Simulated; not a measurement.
# AlSiH (triplet): inputs that go wrong at scale of all distances = 1.000

3 inputs are run for AlSiH (triplet) as typed; the log has to tell whether the result can be used and what must change.

The runs use an electronic-structure code, Gaussian basis; the settings change from run to run.

**1. What is computed**

The geometry derives from a PBE0/def2-TZVP stationary point (not a proven minimum). All distances are scaled together.

3 atoms, charge 0, spin multiplicity 3.

Atoms are counted from 1 here; the program's logs count them from 0.

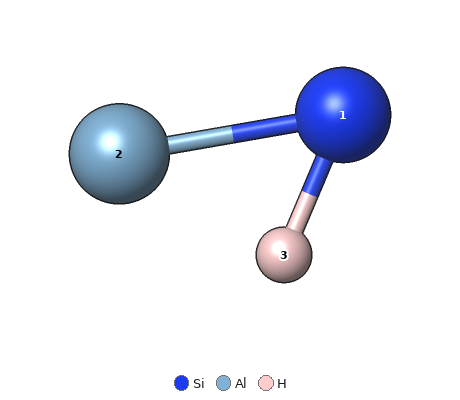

The structure; silicon blue, aluminium light blue, hydrogen pink; atoms are numbered from 1 in the order of the file.

**2. Attempt 1**

Input file in.yaml:

```yaml
crystal:
  periodic: [false, false, false]
  atoms:
    - {symbol: Si, position_ang: [0.000000, -0.035961, 1.165412]}
    - {symbol: Al, position_ang: [0.000000, -0.011793, -1.224879]}
    - {symbol: H, position_ang: [0.000000, 1.317723, 0.315431]}
basis:
  gaussian: {orbitals: def2-SVP, fitting: {mean_field: def2-universal-jkfit}, point_charges: [{charge: 1.00, position_ang: [2.787, -0.401, 0.057]}]}
magnetization: {spin_polarized: false, initial_magnetization: 2}
correlation: {active_space: {window: {electrons: 4, orbitals: 4}, states: [{multiplicity: 3, weights: [1, 1]}], root: 5}}
```

Command:

```sh
dft run in.yaml --threads 1 --pin off --events-out ev --progress --plain --max-ram 2393MiB
```

Standard output:

```text
Error: the active space averages no state 5, counted from zero
```

Run time: 0.03 s. Hardware: 1 thread of Arm Neoverse V1, shared host.

Diagnosis: The run was refused. The root asked for lies beyond the states averaged. Fix: average more states or name a lower root.

**3. Attempt 2**

Input file in.yaml:

```yaml
crystal:
  periodic: [false, false, false]
  atoms:
    - {symbol: Si, position_ang: [0.000000, -0.035961, 1.165412]}
    - {symbol: Al, position_ang: [0.000000, -0.011793, -1.224879]}
    - {symbol: H, position_ang: [0.000000, 1.317723, 0.315431]}
basis:
  gaussian: {orbitals: "6-31G*"}
correlation: {active_space: {window: {electrons: 4, orbitals: 4}}}
magnetization: {spin_polarized: true, initial_magnetization: 2}
```

Same command.

Standard output:

```text
Error: invalid value for `correlation.active_space`: it starts from restricted Hartree–Fock orbitals; set hamiltonian.xc: hf without magnetization.spin_polarized
```

Wall time 0.03 s (1 thread of Arm Neoverse V1, shared host).

**Diagnosis.** The run was refused. An active space is asked on unrestricted orbitals. To mend it, drop spin_polarized: true.

**4. Attempt 3**

Input file in.yaml:

```yaml
crystal:
  periodic: [false, false, false]
  atoms:
    - {symbol: Si, position_ang: [0.000000, -0.067956, 2.202279]}
    - {symbol: Al, position_ang: [0.000000, -0.022285, -2.314654]}
    - {symbol: H, position_ang: [0.000000, 2.490101, 0.596070]}
basis:
  gaussian: {orbitals: cc-pVDZ}
magnetization: {spin_polarized: false, initial_magnetization: 2}
correlation: {method: sc_nevpt2, electrons: all, active_space: {window: {electrons: 4, orbitals: 6}}}
```

The command is unchanged.

Standard output:

```text
Functional definition: HF
  name "HF"
  cite "Fock, Z. Phys. 61, 126 (1930) doi:10.1007/BF01340294"
  parent pbe
  exchange = exact_x
  correlation = 0
412 factors; integrals over basis functions are off by at most 3.2e-4 eV
mean field evaluation 1: about -14453.2133 eV, gradient 9.0e0 eV
mean field evaluation 2: about -14453.2290 eV, gradient 9.0e0 eV
mean field evaluation 4: about -14454.0605 eV, gradient 1.6e0 eV
mean field evaluation 8: about -14454.1748 eV, gradient 5.9e-1 eV
mean field evaluation 16: about -14454.1917 eV, gradient 3.1e-6 eV
mean field evaluation 32: about -14453.7090 eV, gradient 1.3e-6 eV
mean field evaluation 64: about -14454.1521 eV, gradient 7.6e-1 eV
mean field evaluation 96: about -14453.8808 eV, gradient 6.2e-1 eV
mean field evaluation 128: about -14453.6808 eV, gradient 2.0e0 eV
mean field evaluation 160: about -14453.5711 eV, gradient 4.6e-1 eV
mean field evaluation 192: about -14451.6478 eV, gradient 1.2e1 eV
mean field evaluation 224: about -14453.5751 eV, gradient 9.7e-1 eV
mean field evaluation 256: about -14453.6858 eV, gradient 2.2e-1 eV
mean field -14454.19168175 eV, -531.1817469012 hartree, gradient 3.1e-6 eV, S^2 2.000000; 15 other end points of the search recorded, 0 dependent functions left out
reference -14454.19168175 eV, -531.1817469012 hartree; 15, 13 occupied and 26, 28 virtual orbitals, 412 factors
state -14455.69237164 eV, -531.2368962375 hartree
state -14455.69237164 eV, -531.2368962375 hartree; corrected -14458.36663244 eV, -531.3351735094 hartree
Total energy: -14458.36663244 eV, -531.3351735094 hartree
```

Wall time 4.1 s (1 thread of Arm Neoverse V1, shared host).

**Diagnosis.** The run converged, which proves nothing about the input. The coordinates are scaled by the bohr-ångström factor. The shortest distance is 3.02 Å, against 1.60 Å in the geometry of step 1. Its energy belongs to another geometry. Cure: restore the coordinates in ångström.

**5. How the runs ended**

| attempt | level | ended | cause | time |
| --- | --- | --- | --- | --- |
| 1 | CASSCF(4,4)/def2-SVP | refused | the root asked for lies beyond the states averaged | 0.03 s |
| 2 | CASSCF(4,4)/6-31G* | refused | an active space is asked on unrestricted orbitals | 0.03 s |
| 3 | NEVPT2(4,6)/cc-pVDZ | converged | the coordinates are scaled by the bohr-ångström factor | 4.1 s |

2 refused, 1 converged. The input that converges on a wrong geometry or spin is the dangerous one: no error points at it, so geometry and ⟨S²⟩ have to be checked.
